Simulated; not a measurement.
# One crystal, many levels of theory: BaIBr (Pnma), part 2 of 2

What gap does each level of theory give for BaIBr (Pnma), and in what time?

Density functionals, hybrids and G0W0, plane waves, PAW. Known limits of the many-body steps: finite bands, screening cutoff and k mesh; no spin-orbit coupling in G0W0; screening cutoff under 40 eV in some runs.

So far. Step 5 (r2SCAN on the 4×4×2 mesh): Over mesh and listed points the gap is 3.993 eV, direct, at k = Γ. r2SCAN against PBEsol: 3.993 − 3.426 = +0.567 eV. The runs also differ in plane-wave cutoff (420 eV and 500 eV), so how much of this comes from the functional alone is not known. Step 6 (HSE06 on the 2×4×2 mesh): Over mesh and listed points the gap is 4.506 eV, direct, at k = Γ. HSE06 against PBEsol: 4.506 − 3.426 = +1.080 eV.

In doubt: masses and optical values from hybrid runs of this build are listed as unsure (step 9), which bears on the screening that GW takes from such a start.

### Step 7. PBE0 on the 2×4×2 mesh

PBE0 mixes in a quarter of exact exchange at all distances.

This step: DFT, PBE0, plane waves, PAW.

The input, input.yaml:

```yaml
crystal:
  lattice:
    - [8.81446039, 0.0, 0.0]
    - [0.0, 5.12429103, 0.0]
    - [0.0, 0.0, 10.19167839]
  atoms:
    - { symbol: Ba, position: [0.72882454, 0.25, 0.37513703] }
    - { symbol: Ba, position: [0.27117546, 0.75, 0.62486297] }
    - { symbol: Ba, position: [0.77117546, 0.75, 0.87513703] }
    - { symbol: Ba, position: [0.22882454, 0.25, 0.12486297] }
    - { symbol: I, position: [0.47161056, 0.25, 0.83177655] }
    - { symbol: I, position: [0.52838944, 0.75, 0.16822345] }
    - { symbol: I, position: [0.02838944, 0.75, 0.33177655] }
    - { symbol: I, position: [0.97161056, 0.25, 0.66822345] }
    - { symbol: Br, position: [0.8564719, 0.25, 0.06668585] }
    - { symbol: Br, position: [0.1435281, 0.75, 0.93331415] }
    - { symbol: Br, position: [0.6435281, 0.75, 0.56668585] }
    - { symbol: Br, position: [0.3564719, 0.25, 0.43331415] }
kpoints:
  mp_grid: { grid: [2, 4, 2] }
  band_path:
    path:
      - [0.0, 0.0, 0.0]
      - [0.5, 0.0, 0.0]
      - [0.5, 0.5, 0.0]
      - [0.0, 0.5, 0.0]
      - [0.0, 0.0, 0.5]
      - [0.5, 0.0, 0.5]
      - [0.5, 0.5, 0.5]
      - [0.0, 0.5, 0.5]
    npoints: 1
hamiltonian:
  xc: pbe0
scf:
  occupations: { method: fixed }
  n_extra_bands: 8
output:
  eigenvalues: true
```

Started as:

```console
dft run input.yaml --threads 3 --pin off --max-ram 92160MiB --backend cuda --events-out ev --progress --plain --runs-dir out --devices 1 --max-vram 13GiB
```

Numbers of over 12 decimals in the logs are rounded to 6 here.

The program printed:

```text
[...]
GPUs: using 1 of 1 available (devices: 1).
[...]
GPU FFT provider: cuFFT
GPU libraries: cuBLAS 13.8.2, cuFFT 12.4.0, cuSOLVER 12.3.4
Crystal: 12 atoms, lattice volume = 460.336 Å³
Basis set: ecut = 420 eV, 8947 PW (Γ)
Bands: 76, of which v1, the nominal top of the filled ones, is band 68 counted from 1 (67 counted from 0)
Symmetry: 8 space group operations
[...]
k-points: 12 of 16
[...]
Fermi energy:    3.986006 eV
[...]
--- Band table (eV; the first three rows and the last of 12) ---
  k-point 0: bands = [... 64 lower, 3.6589, 3.7841, 3.8390, 3.9860, 9.1916, 9.8396, 9.8811, 9.9913, ... 4 higher]
  k-point 1: bands = [... 64 lower, 3.5520, 3.5520, 3.7136, 3.7136, 9.6850, 9.6850, 9.9717, 9.9717, ... 4 higher]
  k-point 2: bands = [... 64 lower, 3.3714, 3.5202, 3.5899, 3.7673, 9.7934, 10.2522, 10.4042, 10.5799, ... 4 higher]
  k-point 11: bands = [... 64 lower, 3.5787, 3.5787, 3.5787, 3.5787, 10.8037, 10.8037, 10.8037, 10.8037, ... 4 higher]
[key lines of the parts left out:]
Free energy (F): -65046.387366 eV
```

Wall time 74 s (1 × NVIDIA H100 80GB HBM3 (shared by 6 runs) with 3 threads of AMD EPYC 7R13 (Zen 3), shared host); peak memory 1.9 GiB.

Numbers from this step:

```
gap                     : 5.206 eV
valence top at          : Γ
conduction bottom at    : Γ
least direct gap        : 5.206 eV
exact-exchange fraction : 0.25
```

Over mesh and listed points the gap is 5.206 eV, direct, at k = Γ. PBE0 against HSE06: 5.206 − 4.506 = +0.700 eV, with the same mesh, files and cutoff, and both edges at the same k points.

### Step 8. G0W0@PBEsol, 2×4×2 mesh, 1045 empty bands, screening to 100 eV

G0W0 replaces the xc potential by a self-energy built once from the orbitals of the start. Levels are corrected in the window of bands that the input names, at points of the mesh.

This step: G0W0 on PBEsol, plane waves, PAW.

input.yaml, as its differences from that of step 7:

```diff
@@ -20,19 +20,11 @@
   mp_grid: { grid: [2, 4, 2] }
-  band_path:
-    path:
-      - [0.0, 0.0, 0.0]
-      - [0.5, 0.0, 0.0]
-      - [0.5, 0.5, 0.0]
-      - [0.0, 0.5, 0.0]
-      - [0.0, 0.0, 0.5]
-      - [0.5, 0.0, 0.5]
-      - [0.5, 0.5, 0.5]
-      - [0.0, 0.5, 0.5]
-    npoints: 1
 hamiltonian:
-  xc: pbe0
+  xc: pbesol
 scf:
   occupations: { method: fixed }
-  n_extra_bands: 8
-output:
-  eigenvalues: true
+gw:
+  n_empty_bands: 1045
+  ecut_chi: 100.0
+  qp_bands: [v4, c4]
+  qp_kpoints: band_edges
+  screening: { model: contour_deformation }
```

The program printed:

```text
GPUs: using 1 of 1 available (devices: 1).
[...]
GPU FFT provider: cuFFT
GPU libraries: cuBLAS 13.8.2, cuFFT 12.4.0, cuSOLVER 12.3.4
Crystal: 12 atoms, lattice volume = 460.336 Å³
Basis set: ecut = 420 eV, 8947 PW (Γ)
Bands: 82, of which v1, the nominal top of the filled ones, is band 68 counted from 1 (67 counted from 0)
Symmetry: 8 space group operations
[...]
k-points: 12 of 16
[...]
0    72      9.0954    -5.4262    -3.7580    -9.8882  0.8178     9.8052     9.7994  root
[...]
11    69      9.8385    -6.1927    -3.9826   -11.0124  0.8113    10.6846    10.6756  root
    11    70      9.8385    -6.1927    -3.9826   -11.0124  0.8113    10.6846    10.6756  root
    11    71      9.8385    -6.1927    -3.9826   -11.0124  0.8113    10.6846    10.6756  root
    11    72      9.8385    -6.1927    -3.9826   -11.0124  0.8113    10.6846    10.6756  root
[key lines of the parts left out:]
SCF converged after 6 iterations
Free energy (F): -64150.224443 eV
Fermi energy:    4.916338 eV
```

Elapsed: 95 s, on 1 × NVIDIA H100 80GB HBM3 (shared by 6 runs) with 3 threads; peak memory 5.2 GiB; 3 min of CPU time.

This step gave:

- bands summed: 1113
- RPA ε∞ on this mesh (eigenvalues): 3.827, 3.837, 3.838
- plane waves in the screening matrix: 1035
- G0W0 gap over the corrected points: 5.143 eV
- k of the valence top: 0, 0, 0
- k of the conduction bottom: 0, 0, 0
- starting gap on the mesh: 3.426 eV
- Z at the valence top: 0.7888
- Z at the conduction bottom: 0.8221
- least direct G0W0 gap over the corrected points: 5.143 eV

Over all 12 irreducible mesh points the G0W0 gap is 5.143 eV, direct, at k = Γ. The PBEsol gap of this run on the mesh is 3.426 eV. The two states that bound the G0W0 gap lie that far apart at the start, so the correction of the gap is 5.143 − 3.426 = +1.717 eV.

### Step 9. G0W0@HSE06, 2×4×2 mesh, 1045 empty bands, screening to 100 eV

This step: G0W0 on HSE06, plane waves, PAW.

input.yaml, as its differences from that of step 8:

```diff
@@ -21,3 +21,3 @@
 hamiltonian:
-  xc: pbesol
+  xc: hse06
 scf:
```

The program printed:

```text
GPUs: using 1 of 1 available (devices: 1).
[...]
GPU FFT provider: cuFFT
GPU libraries: cuBLAS 13.8.2, cuFFT 12.4.0, cuSOLVER 12.3.4
Crystal: 12 atoms, lattice volume = 460.336 Å³
Basis set: ecut = 420 eV, 8947 PW (Γ)
Bands: 82, of which v1, the nominal top of the filled ones, is band 68 counted from 1 (67 counted from 0)
Symmetry: 8 space group operations
[...]
k-points: 12 of 16
[...]
0    71      9.5700    -5.7165    -3.4726    -9.5521  0.8489     9.9340     9.9330  root
     0    72      9.6531    -5.2462    -3.4871    -9.1545  0.8427    10.0758    10.0743  root
[...]
11    69     10.4530    -5.9744    -3.6683   -10.1616  0.8375    10.9743    10.9718  root
    11    70     10.4530    -5.9744    -3.6683   -10.1616  0.8375    10.9743    10.9718  root
    11    71     10.4530    -5.9744    -3.6683   -10.1616  0.8375    10.9743    10.9718  root
    11    72     10.4530    -5.9744    -3.6683   -10.1616  0.8375    10.9743    10.9718  root
[key lines of the parts left out:]
Free energy (F): -65054.405318 eV
Fermi energy:    4.354604 eV
```

Run time: 12 min. Hardware: 1 × NVIDIA H100 80GB HBM3 (shared by 6 runs) with 3 threads; peak memory 6 GiB.

This step gave:

- bands summed: 1113
- RPA ε∞ on this mesh (eigenvalues): 3.212, 3.215, 3.216
- plane waves in the screening matrix: 1035
- G0W0 gap over the corrected points: 5.613 eV
- k of the valence top: 0, 0, 0
- k of the conduction bottom: 0, 0, 0
- starting gap on the mesh: 4.506 eV
- Z at the valence top: 0.8174
- Z at the conduction bottom: 0.8463
- least direct G0W0 gap over the corrected points: 5.613 eV

Over all 12 irreducible mesh points the G0W0 gap is 5.613 eV, direct, at k = Γ. The HSE06 gap of this run on the mesh is 4.506 eV. The two states that bound the G0W0 gap lie that far apart at the start, so the correction of the gap is 5.613 − 4.506 = +1.107 eV. G0W0@HSE06 against G0W0@PBEsol with 1113 bands: 5.613 − 5.143 = +0.470 eV, with the same mesh, files and cutoffs, and both edges at the same k points.

### Step 10. G0W0@r2SCAN, 2×4×2 mesh, 1045 empty bands, screening to 100 eV

This step: G0W0 on r2SCAN, plane waves, PAW.

input.yaml, as its differences from that of step 9:

```diff
@@ -21,3 +21,3 @@
 hamiltonian:
-  xc: hse06
+  xc: r2scan
 scf:
```

The program printed:

```text
GPUs: using 1 of 1 available (devices: 1).
[...]
GPU FFT provider: cuFFT
GPU libraries: cuBLAS 13.8.2, cuFFT 12.4.0, cuSOLVER 12.3.4
Crystal: 12 atoms, lattice volume = 460.336 Å³
Basis set: ecut = 500 eV, 11719 PW (Γ), exchange–correlation on 288×160×300 points (64 copies of the dense FFT grid, shifted against one another)
Bands: 82, of which v1, the nominal top of the filled ones, is band 68 counted from 1 (67 counted from 0)
[...]
0    72      9.6160    -5.6757    -3.5392    -9.5995  0.8357    10.0020    10.0006  root
[...]
11    69     10.3159    -6.2493    -3.7852   -10.6664  0.8260    10.9521    10.9479  root
    11    70     10.3159    -6.2493    -3.7852   -10.6664  0.8260    10.9521    10.9479  root
    11    71     10.3159    -6.2493    -3.7852   -10.6664  0.8260    10.9521    10.9479  root
    11    72     10.3159    -6.2493    -3.7852   -10.6664  0.8260    10.9521    10.9479  root
[key lines of the parts left out:]
SCF converged after 6 iterations
Free energy (F): -65169.665023 eV
Fermi energy:    4.736177 eV
```

It took 1.7 min on 1 × NVIDIA H100 80GB HBM3 (shared by 6 runs) with 3 threads; peak memory 6.5 GiB.

This step gave:

| Property | Result |
| --- | --- |
| bands summed | 1113 |
| RPA ε∞ on this mesh (eigenvalues) | 3.373, 3.373, 3.374 |
| plane waves in the screening matrix | 1035 |
| G0W0 gap over the corrected points | 5.469 eV |
| k of the valence top | 0, 0, 0 |
| k of the conduction bottom | 0, 0, 0 |
| starting gap on the mesh | 3.992 eV |
| Z at the valence top | 0.8061 |
| Z at the conduction bottom | 0.8369 |
| least direct G0W0 gap over the corrected points | 5.469 eV |

Over all 12 irreducible mesh points the G0W0 gap is 5.469 eV, direct, at k = Γ. The r2SCAN gap of this run on the mesh is 3.992 eV. The two states that bound the G0W0 gap lie that far apart at the start, so the correction of the gap is 5.469 − 3.992 = +1.477 eV. G0W0@r2SCAN against G0W0@HSE06 with 1113 bands: 5.469 − 5.613 = −0.144 eV. The runs also differ in plane-wave cutoff (420 eV and 500 eV), so how much of this comes from the start alone is not known.

### Step 11. The ladder

Each gap is the least one over the points named; times are wall times on shared hosts, not benchmarks. A G0W0 time includes the run's own self-consistent start. Runs with listed points see these and the mesh alone, so an edge that moves elsewhere is missed. Rows marked * are further runs, not shown as steps, whose inputs differ from the G0W0 step on the same start in the columns given; solver thresholds can differ too.

```tsv
level	mesh	files, cutoff	bands summed, screening	points	gap (eV)	valence top	conduction bottom	least direct gap (eV)	time
LDA	4×4×2	soft_2 PAW, 420 eV	-	mesh and listed points	3.353	Γ	Γ	3.353	11 s
PBEsol	4×4×2	soft_2 PAW, 420 eV	-	mesh and path	3.426	Γ	Γ	3.426	21 s
PBEsol+SOC	4×4×2	soft_2 PAW, 420 eV	-	mesh and listed points	3.158	Γ	Γ	3.158	16 s
r2SCAN	4×4×2	soft_2 PAW, 500 eV	-	mesh and listed points	3.993	Γ	Γ	3.993	20 s
HSE06	2×4×2	soft_2 PAW, 420 eV	-	mesh and listed points	4.506	Γ	Γ	4.506	68 s
PBE0	2×4×2	soft_2 PAW, 420 eV	-	mesh and listed points	5.206	Γ	Γ	5.206	74 s
G0W0@PBEsol*	2×4×2	soft_2 PAW, 420 eV	239, 30 eV	all 12 irreducible mesh points	4.891	Γ	Γ	4.891	34 s
G0W0@PBEsol*	2×4×2	soft_2 PAW, 420 eV	553, 60 eV	all 12 irreducible mesh points	4.973	Γ	Γ	4.973	54 s
G0W0@PBEsol	2×4×2	soft_2 PAW, 420 eV	1113, 100 eV	all 12 irreducible mesh points	5.143	Γ	Γ	5.143	95 s
G0W0@PBEsol*	2×2×2	soft_2 PAW, 420 eV	553, 60 eV	all 8 irreducible mesh points	4.950	Γ	Γ	4.950	36 s
G0W0@HSE06	2×4×2	soft_2 PAW, 420 eV	1113, 100 eV	all 12 irreducible mesh points	5.613	Γ	Γ	5.613	12 min
G0W0@r2SCAN	2×4×2	soft_2 PAW, 500 eV	1113, 100 eV	all 12 irreducible mesh points	5.469	Γ	Γ	5.469	1.7 min
```

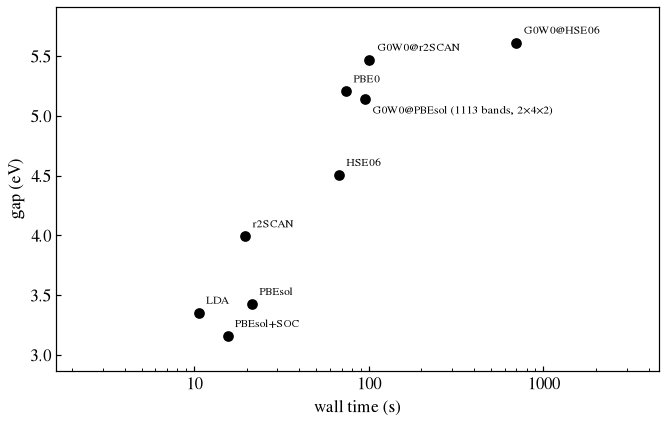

Gap against wall time for the runs shown as steps.

### Step 12. Summary of results

* LDA, over mesh and listed points: 3.353 eV
* PBEsol, over mesh and path: 3.426 eV
* PBEsol+SOC, over mesh and listed points: 3.158 eV
* r2SCAN, over mesh and listed points: 3.993 eV
* HSE06, over mesh and listed points: 4.506 eV
* PBE0, over mesh and listed points: 5.206 eV
* G0W0@PBEsol (1113 bands, 2×4×2), over all 12 irreducible mesh points: 5.143 eV
* G0W0@HSE06, over all 12 irreducible mesh points: 5.613 eV
* G0W0@r2SCAN, over all 12 irreducible mesh points: 5.469 eV
* known limits: finite bands, screening cutoff and k mesh; no spin-orbit coupling in G0W0; screening cutoff under 40 eV in some runs

What this shows: The rows run from 3.158 eV (PBEsol+SOC) to 5.613 eV (G0W0@HSE06). They differ in mesh, plane-wave cutoff, bands and screening cutoff of G0W0 and the points over which the gap was sought as well as in level, so only pairs that share these are like for like. PBEsol against LDA: 3.426 − 3.353 = +0.073 eV, with the same mesh, files and cutoff, and both edges at the same k points. PBEsol+SOC against PBEsol: 3.158 − 3.426 = −0.268 eV, with the same mesh, set of files (read in its fully relativistic form for the spin-orbit run) and cutoff, and both edges at the same k points. The spin-orbit run sees mesh and listed points alone, so its gap is an upper bound: the coupling can move an edge off these points, and the change over the zone, its sign included where it is small, is not known. PBE0 against HSE06: 5.206 − 4.506 = +0.700 eV, with the same mesh, files and cutoff, and both edges at the same k points. G0W0@HSE06 against G0W0@PBEsol with 1113 bands: 5.613 − 5.143 = +0.470 eV, with the same mesh, files and cutoffs, and both edges at the same k points. G0W0@PBEsol (1113 bands, 2×4×2) moves the gap of its own start on the mesh by 5.143 − 3.426 = +1.717 eV, between the same two levels. Both edges that PBEsol shows over mesh and path lie at k points where levels were corrected. Levels at other points were not corrected, so a lower G0W0 gap elsewhere in the zone is not ruled out. G0W0@HSE06 moves the gap of its own start on the mesh by 5.613 − 4.506 = +1.107 eV, between the same two levels. Both edges that HSE06 shows over mesh and listed points lie at k points where levels were corrected. Levels at other points were not corrected, so a lower G0W0 gap elsewhere in the zone is not ruled out. G0W0@r2SCAN moves the gap of its own start on the mesh by 5.469 − 3.992 = +1.477 eV, between the same two levels. Both edges that r2SCAN shows over mesh and listed points lie at k points where levels were corrected. Levels at other points were not corrected, so a lower G0W0 gap elsewhere in the zone is not ruled out. What spin-orbit coupling does to the G0W0 levels was not computed, so no sum with the G0W0 gap is formed. For G0W0@PBEsol: from 239 bands and 30 eV to 1113 bands and 100 eV the gap moves by 5.143 − 4.891 = +0.252 eV (rung by rung 4.891, 4.973, 5.143 eV); bands and screening cutoff rise together, so their parts are not told apart. A line in one over the bands through the two highest rungs gives 5.143 + (5.143 − 4.973) × 553 / (1113 − 553) = 5.311 eV, and through the pair below 4.973 + (4.973 − 4.891) × 239 / (553 − 239) = 5.035 eV. The two differ by 0.276 eV, not under the 0.030 eV asked, so the law does not hold well over these rungs and the limit is not known. The other G0W0 rows are shown at one basis each (1113 bands), so their distance from the limit is not known here. With the 2×2×2 mesh in place of the 2×4×2 mesh and all else as in the G0W0@PBEsol row with 553 bands, the gap differs by 4.950 − 4.973 = −0.023 eV, and that of the start by 3.423 − 3.426 = −0.003 eV. The G0W0 runs are scalar-relativistic. G0W0@PBEsol runs of this series with other atomic data on the same mesh, not shown as steps, give 5.226 eV (hard PAW, 680 eV, 1637 bands, screening to 130 eV); where bands and cutoffs differ too, the part of the files is not isolated. A screening cutoff under 40 eV is crude: G0W0@PBEsol with 239 bands at 30 eV.

[Paths, hosts, dates, memory and timing lines, banners, echoed tables and standing remarks are left out of the program output.]

[Logs are printed without paths, hosts, clocks, repeated set-up lines and the standing remarks that a program may print on its own settings, such as how far it seeks lower states.]

[Runs of the session that timed out or met a known fault of the program may be left out.]

[Cells called generated may have been cut or substituted from an entry of the Crystallography Open Database or the Materials Project.]

[Hosts, paths, dates, database ids (printed as entryN), source tags and the programs' standing remarks are cut or masked in the printed files.]

[Where an RPA ε∞ is given, it is that of the G0W0 mesh and is not shown converged in it. Names of k-points follow the symmetry that the program found, which can be lower than the space group named. Band edges on a path are those of the sampled points; other points can move an edge, and change direct to indirect where valleys lie close.]

[Hybrid gaps are those of their k-mesh and are not shown converged in it.]
